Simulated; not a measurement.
## Run report: Ti₁₂Ag, geometry relaxation (part 1 of 3)

- system: Ti₁₂Ag (slab, 13 atoms in the cell)
- method: DFT PBEsol, scalar-relativistic, plane waves, PAW, spin-polarised

The structure derives from an entry of the Crystallography Open Database. The input holds or restrains some coordinates. Forces given for the steps count only the free coordinates. It belongs to a series of runs on one base structure; here: Ag at a top Ti site, atoms relaxed. Figures and captions count atoms from 1; the log counts them from 0 in places.

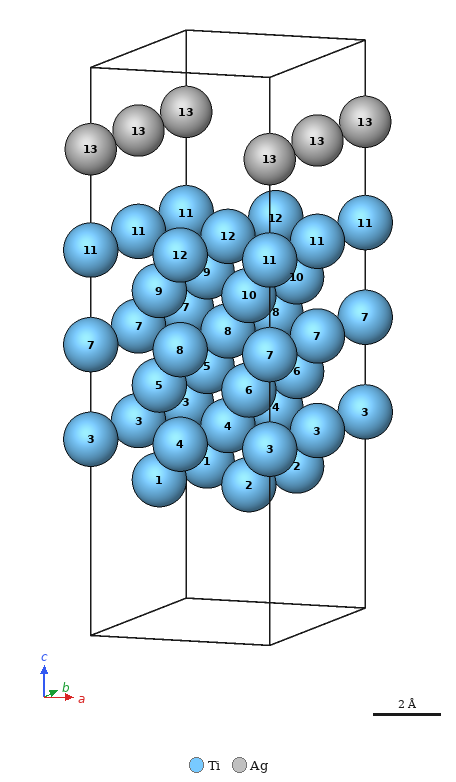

Fig. 1: The starting structure (spheres-only view of the 1 × 2 repeat of the cell, with the vacuum cut short, seen slightly off an axis; atoms are numbered from 1 in the order of the input). An atom can appear more than once, as a periodic image.

## Key numbers

```csv
quantity,value
outcome,converged under the restraints of the input
electrons treated,163
free energy,−37201.1565 eV
"work function, top face",4.05 eV
"work function, bottom face",3.34 eV
Fermi energy,1.798 eV
gap on the k-point mesh,none (metallic)
net moment of the cell,0.00 μB
integrated absolute moment,0.00 μB
final volume,704.87 Å³
work function (upper face),4.05 eV
"largest force (length of the vector) at the end, held atoms and coordinates included",0.697 eV/Å
hardware,"4 threads of Arm Neoverse V2, 24 GiB of memory available, shared host"
wall time,7.4 min (CPU time 29 min)
peak memory,2.4 GiB
```

## Remarks

Notes on the run: some starting moments were not kept.

## Input
```yaml
crystal:
  lattice:
    - [5.74170706, 0.0, 0.0]
    - [0.0, 4.06, 0.0]
    - [0.0, 0.0, 30.2371337544]
  atoms:
    - { symbol: Ti, position: [0.25, 0.5, 0.3307191773] }
    - { symbol: Ti, position: [0.75, 0.5, 0.3307191773] }
    - { symbol: Ti, position: [0.0, 0.0, 0.3781914911] }
    - { symbol: Ti, position: [0.5, 0.0, 0.3781914911] }
    - { symbol: Ti, position: [0.25, 0.5, 0.4256638048] }
    - { symbol: Ti, position: [0.75, 0.5, 0.4256638048] }
    - { symbol: Ti, position: [0.0, 0.0, 0.4731361269] }
    - { symbol: Ti, position: [0.5, 0.0, 0.4731361269] }
    - { symbol: Ti, position: [0.25, 0.5, 0.5206084407] }
    - { symbol: Ti, position: [0.75, 0.5, 0.5206084407] }
    - { symbol: Ti, position: [0.0, 0.0, 0.5680807544] }
    - { symbol: Ti, position: [0.5, 0.0, 0.5680807544] }
    - { symbol: Ag, position: [0.0, 0.0, 0.6692808227], spin: 1.0 }
basis:
  ecutwfc: 420.0
  fft_grid_basis: typed
kpoints:
  mp_grid: { grid: [5, 6, 1] }
hamiltonian:
  xc: pbesol
  pseudopotentials: { kind: paw }
scf:
  occupations: { method: gaussian, width: 0.1 }
output:
  forces: true
  eigenvalues: true
  populations: true
efield:
  axis: 3
  dipole_correction: true
  ramp_width: 0.04
magnetization:
  spin_polarized: true
relax:
  adjacent_minimum: "off"
  f_tol: 0.04
  max_steps: 40
  constraints: [{ sites: [0, 1, 2, 3, 4, 5] }]
```

Command:
```bash
dft run input.yaml --threads 4 --pin off --max-ram 8847MiB --backend cpu --events-out ev --progress --plain --runs-dir out
```

## The program's output
```
Engine: dft, aarch64-unknown-linux-gnu
Pseudopotentials: kind: paw
Pseudopotential: Ti, paw, valence charge 12, recommended cutoff 420 eV (normal), Ti.paw
Pseudopotential: Ag, paw, valence charge 19, recommended cutoff 420 eV (normal), Ag.paw
Functional definition: PBEsol
  exchange = pbesol_x
  correlation = pbesol_c
Crystal: 13 atoms, lattice volume = 704.868 Å³
Basis set: ecut = 420 eV, 13799 PW (Γ), exchange–correlation on 80×60×432 points (8 copies of the dense FFT grid, shifted against one another)
Bands: 99, of which v1, the nominal top of the filled ones, is band 82 counted from 1 (81 counted from 0)
Symmetry: 4 space group operations
k-points: 12 of 30
Non-local potential: Ti, projectors of the file, l = 0: 3, l = 1: 2, l = 2: 3, l = 3: 1
Non-local potential: Ag, projectors of the file, l = 0: 3, l = 1: 2, l = 2: 2, l = 3: 1
PAW form: soft (Blöchl's): semilocal exchange-correlation on the pseudo side does not see the compensation charge
PAW frozen core: Ti, regenerated for the run's functional, and the local potential with it (the file was generated under x = pbe(κ = 0.804, μ = 0.2195149727645171), c = pbe(β = 0.06672455060314922))
PAW frozen core: Ag, regenerated for the run's functional, and the local potential with it (the file was generated under x = pbe(κ = 0.804, μ = 0.2195149727645171), c = pbe(β = 0.06672455060314922))
PAW one-centre angular grid: Ti, 590 points (default); XC on 64 Gauss nodes
PAW one-centre angular grid: Ag, 590 points (default); XC on 64 Gauss nodes
Initial density: superposition of atomic densities (neutral atoms: chi_scale 0, normalization atom)
Starting moments: Σ|m| = 1 μB on 1 of 13 sites
Initial wavefunctions: pseudopotential atomic-orbital guess
Functional: x = pbesol(κ = 0.804, μ = 0.12345679012345678), c = pbesol(β = 0.046)
SCF iter   1: F=—  HF=-37219.151405 eV  |F-HF|=—  |Δ(HF+E_count)|=         —  Δρ=8.99e-2 (↑4.81e-2 ↓8.99e-2)  dr2=1.39e3  dr2_m=3.68e0  M=3.733 μB ∫|m|=3.800 μB  β_m=1.00  ethr=3.10e-3  p=-0.000 e·Å  D=-2.29e-7 V/Å  ΔV_dip=0.00 eV  dr2_dipole=2.77e2  V_vac-E_F(+/−)=7.86/7.86 eV  ⟨swp⟩=9.9  Hψ=11517  notcnv=0
efield: sawtooth ramp at fractional position 0.9800 (placed from the atoms, in the widest stretch of the axis that holds none; the zero of the levels goes with the place), width 0.0400; the density the first Hamiltonian is built on has a dipole p = -0.000 e·Å; the dipole correction subtracts the counter field D = -2.29e-7 V/Å, which shifts the + side's vacuum level by +0.00 eV against the − side's; the planar-averaged density in the ramp window peaks in size at 8.8e-7 e/Å³
preconditioner: auto → LDOS  [metal: Δε(μ)=0.007 eV  Ē_g=2.599 eV  σ=0.100 eV  W_gap=0.04  n_scr=120 (ndim 8)  ℏωp=10.7 eV  f_vac=0.576  D(μ)=36.27/eV (n_scr^D=326)]
spin=Collinear: LDOS preconditioning applied to the charge; magnetization (m = ρ↑ − ρ↓) channel mixes plain (no charge-response kernel on spin).
SCF iter   2: F=—  HF=-37209.129111 eV  |F-HF|=—  |Δ(HF+E_count)|=    1.00e1  Δρ=6.17e-2 (↑4.62e-2 ↓6.17e-2)  dr2=8.18e2  dr2_m=6.02e-1  M=4.458 μB ∫|m|=4.637 μB  β_m=1.00  ethr=3.10e-3  p=-0.134 e·Å  D=-3.45e-2 V/Å  ΔV_dip=1.04 eV  dr2_dipole=1.81e2  V_vac-E_F(+/−)=6.75/5.71 eV  ⟨swp⟩=4.5  Hψ=5153  notcnv=0  defer=92  κ⁻¹=1.0e0(r=1)
SCF iter   3: F=—  HF=-37205.827960 eV  |F-HF|=—  |Δ(HF+E_count)|=    3.30e0  Δρ=5.61e-2 (↑5.61e-2 ↓3.88e-2)  dr2=2.22e2  dr2_m=7.37e0  M=1.050 μB ∫|m|=1.216 μB  β_m=0.30  ethr=3.10e-3  p=-0.403 e·Å  D=-1.04e-1 V/Å  ΔV_dip=3.13 eV  dr2_dipole=7.23e1  V_vac-E_F(+/−)=2.85/-0.28 eV  ⟨swp⟩=14.7  Hψ=16607  notcnv=1  defer=104  κ⁻¹=7.2e-3(r=2)
SCF iter   4: F=—  HF=-37218.414288 eV  |F-HF|=—  |Δ(HF+E_count)|=    1.26e1  Δρ=7.18e-2 (↑7.18e-2 ↓5.51e-2)  dr2=7.28e2  dr2_m=2.13e0  M=1.717 μB ∫|m|=1.940 μB  β_m=0.30  ethr=3.10e-3  p=-0.626 e·Å  D=-1.61e-1 V/Å  ΔV_dip=4.86 eV  dr2_dipole=4.83e2  V_vac-E_F(+/−)=3.36/-1.49 eV  ⟨swp⟩=11.1  Hψ=10339  notcnv=0  defer=111  κ⁻¹=1.1e-3(r=3)
SCF iter   5: F=—  HF=-37200.098872 eV  |F-HF|=—  |Δ(HF+E_count)|=    1.83e1  Δρ=2.94e-2 (↑2.94e-2 ↓2.55e-2)  dr2=1.71e0  dr2_m=4.25e0  M=0.251 μB ∫|m|=0.376 μB  β_m=0.30  ethr=3.10e-3  p=-0.195 e·Å  D=-5.02e-2 V/Å  ΔV_dip=1.52 eV  dr2_dipole=4.46e-2  V_vac-E_F(+/−)=3.53/1.98 eV  ⟨swp⟩=8.3  Hψ=8801  notcnv=1  defer=157  κ⁻¹=8.8e-4(r=4)
SCF iter   6: F=—  HF=-37200.266538 eV  |F-HF|=—  |Δ(HF+E_count)|=   1.68e-1  Δρ=1.95e-2 (↑1.95e-2 ↓1.90e-2)  dr2=8.82e-1  dr2_m=2.18e0  M=0.214 μB ∫|m|=0.311 μB  β_m=0.30  ethr=1.05e-3  p=-0.210 e·Å  D=-5.39e-2 V/Å  ΔV_dip=1.63 eV  dr2_dipole=5.32e-3  V_vac-E_F(+/−)=3.79/2.14 eV  ⟨swp⟩=6.4  Hψ=6162  notcnv=0  defer=140  κ⁻¹=1.0e-4(r=5)
SCF iter   7: F=—  HF=-37200.441203 eV  |F-HF|=—  |Δ(HF+E_count)|=   1.75e-1  Δρ=1.34e-2 (↑1.34e-2 ↓1.30e-2)  dr2=4.24e-1  dr2_m=1.10e0  M=0.181 μB ∫|m|=0.259 μB  β_m=0.30  ethr=5.41e-4  p=-0.290 e·Å  D=-7.44e-2 V/Å  ΔV_dip=2.25 eV  dr2_dipole=1.50e-2  V_vac-E_F(+/−)=4.02/1.78 eV  ⟨swp⟩=3.2  Hψ=4707  notcnv=0  defer=135  κ⁻¹=3.3e-5(r=6)
SCF iter   8: F=—  HF=-37200.565291 eV  |F-HF|=—  |Δ(HF+E_count)|=   1.24e-1  Δρ=9.58e-3 (↑9.14e-3 ↓9.58e-3)  dr2=1.26e-1  dr2_m=5.63e-1  M=0.161 μB ∫|m|=0.222 μB  β_m=0.30  ethr=2.60e-4  p=-0.292 e·Å  D=-7.50e-2 V/Å  ΔV_dip=2.27 eV  dr2_dipole=1.29e-2  V_vac-E_F(+/−)=4.13/1.87 eV  ⟨swp⟩=2.3  Hψ=2929  notcnv=0  defer=133  κ⁻¹=1.3e-6(r=7)
SCF iter   9: F=—  HF=-37200.633406 eV  |F-HF|=—  |Δ(HF+E_count)|=   6.81e-2  Δρ=6.84e-3 (↑6.52e-3 ↓6.84e-3)  dr2=3.36e-2  dr2_m=2.88e-1  M=0.142 μB ∫|m|=0.185 μB  β_m=0.36  ethr=7.72e-5  p=-0.288 e·Å  D=-7.40e-2 V/Å  ΔV_dip=2.24 eV  dr2_dipole=2.71e-2  V_vac-E_F(+/−)=4.19/1.96 eV  ⟨swp⟩=2.4  Hψ=2864  notcnv=0  defer=131
Mixer restart at iter 9: flushing history
spin-set hold released at iteration 9 (site moments contracting): the magnetisation degrees of freedom join the quasi-Newton model from the next iteration; the mixer history was flushed
SCF iter  10: F=—  HF=-37200.664327 eV  |F-HF|=—  |Δ(HF+E_count)|=   3.09e-2  Δρ=4.44e-3 (↑4.30e-3 ↓4.44e-3)  dr2=1.31e-2  dr2_m=1.23e-1  M=0.115 μB ∫|m|=0.151 μB  β_m=0.60  ethr=2.06e-5  p=-0.235 e·Å  D=-6.02e-2 V/Å  ΔV_dip=1.82 eV  dr2_dipole=7.93e-3  V_vac-E_F(+/−)=4.18/2.36 eV  ⟨swp⟩=2.8  Hψ=3091  notcnv=0  defer=131
density mixer auto → msr1: a metal under ldos (density of states about μ 3.03 of a free-electron gas's, 120 screened modes)
SCF iter  11: F=—  HF=-37200.689175 eV  |F-HF|=—  |Δ(HF+E_count)|=   2.48e-2  Δρ=2.21e-4 (↑1.66e-4 ↓2.21e-4)  dr2=1.11e-3  dr2_m=1.43e-4  M=0.046 μB ∫|m|=0.068 μB  β_m=0.72  ethr=8.06e-6  p=-0.121 e·Å  D=-3.10e-2 V/Å  ΔV_dip=0.94 eV  dr2_dipole=2.79e-5  V_vac-E_F(+/−)=4.15/3.21 eV  ⟨swp⟩=3.5  Hψ=3988  notcnv=0  defer=130
SCF iter  12: F=—  HF=-37200.689948 eV  |F-HF|=—  |Δ(HF+E_count)|=   7.72e-4  Δρ=1.69e-4 (↑9.68e-5 ↓1.69e-4)  dr2=6.19e-4  dr2_m=3.44e-5  M=0.031 μB ∫|m|=0.047 μB  β_m=0.68  ethr=6.81e-7  p=-0.108 e·Å  D=-2.76e-2 V/Å  ΔV_dip=0.84 eV  dr2_dipole=2.97e-5  V_vac-E_F(+/−)=4.14/3.31 eV  ⟨swp⟩=3.3  Hψ=5162  notcnv=0  defer=130
SCF iter  13: F=—  HF=-37200.690005 eV  |F-HF|=—  |Δ(HF+E_count)|=   5.71e-5  Δρ=6.43e-5 (↑6.43e-5 ↓4.77e-5)  dr2=9.53e-5  dr2_m=1.11e-5  M=0.023 μB ∫|m|=0.037 μB  β_m=0.67  ethr=3.80e-7  p=-0.105 e·Å  D=-2.69e-2 V/Å  ΔV_dip=0.81 eV  dr2_dipole=2.62e-5  V_vac-E_F(+/−)=4.14/3.33 eV  ⟨swp⟩=2.7  Hψ=4355  notcnv=0  defer=130
SCF iter  14: F=—  HF=-37200.690033 eV  |F-HF|=—  |Δ(HF+E_count)|=   2.82e-5  Δρ=2.85e-5 (↑2.43e-5 ↓2.85e-5)  dr2=6.25e-6  dr2_m=3.91e-6  M=0.017 μB ∫|m|=0.028 μB  β_m=0.84  ethr=2.45e-8  p=-0.104 e·Å  D=-2.67e-2 V/Å  ΔV_dip=0.81 eV  dr2_dipole=2.52e-6  V_vac-E_F(+/−)=4.14/3.34 eV  ⟨swp⟩=24.5  Hψ=15594  notcnv=0
SCF iter  15: F=—  HF=-37200.690051 eV  |F-HF|=—  |Δ(HF+E_count)|=   1.81e-5  Δρ=1.89e-5 (↑1.89e-5 ↓1.76e-5)  dr2=4.02e-6  dr2_m=1.53e-6  M=0.011 μB ∫|m|=0.019 μB  β_m=0.92  ethr=3.83e-9  p=-0.104 e·Å  D=-2.67e-2 V/Å  ΔV_dip=0.81 eV  dr2_dipole=4.34e-7  V_vac-E_F(+/−)=4.14/3.33 eV  ⟨swp⟩=6.6  Hψ=8263  notcnv=0
SCF iter  16: F=—  HF=-37200.690054 eV  |F-HF|=—  |Δ(HF+E_count)|=   3.41e-6  Δρ=1.14e-5 (↑1.13e-5 ↓1.14e-5)  dr2=1.13e-6  dr2_m=7.50e-7  M=0.007 μB ∫|m|=0.014 μB  β_m=0.96  ethr=2.47e-9  p=-0.104 e·Å  D=-2.67e-2 V/Å  ΔV_dip=0.81 eV  dr2_dipole=2.88e-7  V_vac-E_F(+/−)=4.14/3.33 eV  ⟨swp⟩=5.2  Hψ=6960  notcnv=0
SCF iter  17: F=—  HF=-37200.690056 eV  |F-HF|=—  |Δ(HF+E_count)|=   1.36e-6  Δρ=8.75e-6 (↑8.75e-6 ↓8.44e-6)  dr2=6.52e-7  dr2_m=3.77e-7  M=0.005 μB ∫|m|=0.010 μB  β_m=0.98  ethr=6.91e-10  p=-0.104 e·Å  D=-2.67e-2 V/Å  ΔV_dip=0.81 eV  dr2_dipole=1.36e-9  V_vac-E_F(+/−)=4.14/3.33 eV  ⟨swp⟩=4.0  Hψ=5763  notcnv=0
SCF iter  18: F=—  HF=-37200.690057 eV  |F-HF|=—  |Δ(HF+E_count)|=   9.79e-7  Δρ=5.17e-6 (↑4.53e-6 ↓5.17e-6)  dr2=2.47e-7  dr2_m=1.14e-7  M=0.001 μB ∫|m|=0.005 μB  β_m=0.99  ethr=4.00e-10  p=-0.104 e·Å  D=-2.67e-2 V/Å  ΔV_dip=0.81 eV  dr2_dipole=1.06e-8  V_vac-E_F(+/−)=4.14/3.33 eV  ⟨swp⟩=4.5  Hψ=6259  notcnv=0
SCF iter  19: F=-37200.690057 eV  HF=-37200.690057 eV  |F-HF|=4.19e-8  |Δ(HF+E_count)|=   1.90e-7  Δρ=3.20e-6 (↑3.20e-6 ↓2.77e-6)  dr2=9.41e-8  dr2_m=4.05e-8  M=0.000 μB ∫|m|=0.003 μB  ethr=1.52e-10  p=-0.104 e·Å  D=-2.67e-2 V/Å  ΔV_dip=0.81 eV  dr2_dipole=8.31e-9  V_vac-E_F(+/−)=4.14/3.33 eV  ⟨swp⟩=2.4  Hψ=4632  notcnv=0
WARN: the starting moments were not kept: the SCF closed with an absolute magnetisation of 3.2e-3 μB, where they sum to 1 μB in size (1 site). That is at most 0.1 of that sum. Measured as dr2_m measures the in/out step, that magnetisation stands 5.2e-7 eV from none, at or under the dr2_threshold of 4.0e-5 eV: it is no larger than a step whose dr2_m would equal this threshold. The system may hold no moment; this SCF shows only that its start led to no more than that. To try another start: raise the starting moments (crystal.atoms[].spin, magnetization.per_species, magnetization.initial_magnetization, or on a non-collinear deck that types none of these the spinor_matrix: blocks that start its atoms; where the total moment is fixed, keep their sum and leave initial_magnetization as it is; typed ones take the place of any that the run laid by itself, positive ones on a crystal's lanthanoids without a Hubbard term where scf.initial_density.shell_occupations: [] is typed) or, if the notice of its spin-set hold's release reads "site moments contracting" or "site moments show no strong build", lengthen the hold (scf.mixing.spin_hold: { on: { confirm: 4 } }). Each may lead to a state that holds a moment. A second SCF, from the converged charge density, with the starting moments and any scf.initial_density.shell_occupations laid on it anew, would have followed, and was not run: the deck does not ask for one (magnetization.retry_lost_moments is false, the default). To let it run, set magnetization.retry_lost_moments: true and run the deck again, where that key's refused combinations let it; where memory then withholds it, that run's warning says so.
SCF 1 converged in 19 iterations: F = -37200.690057 eV  dr2 = 9.41e-8
  greatest PAW one-centre occupation: 1.001 electrons in one spin orbital (limit 2), on the Ag atom at site 12 (counted from 0), in its partial waves of l = 0
relax step   1: F+E_penalty+E_count = -37200.69005695 eV  Δ(F+E_penalty+E_count) = +0.000e0 eV  max|allowed force component| = 9.899e-1 eV/Å  Δτ_max = 0.0000 Å  (19 SCF iters, dr2 threshold 4.00e-5 eV, accepted)
Initial density: handed on by an earlier stage of this run
Starting moments: Σ|m| = 1 μB on 1 of 13 sites; this step starts from the density that it was given
Initial wavefunctions: those handed on with the density
iter 1 solved again at ethr=8.74e-4 eV; its pass at ethr=3.10e-3 eV (dr2=1.43e0 eV) is discarded
```
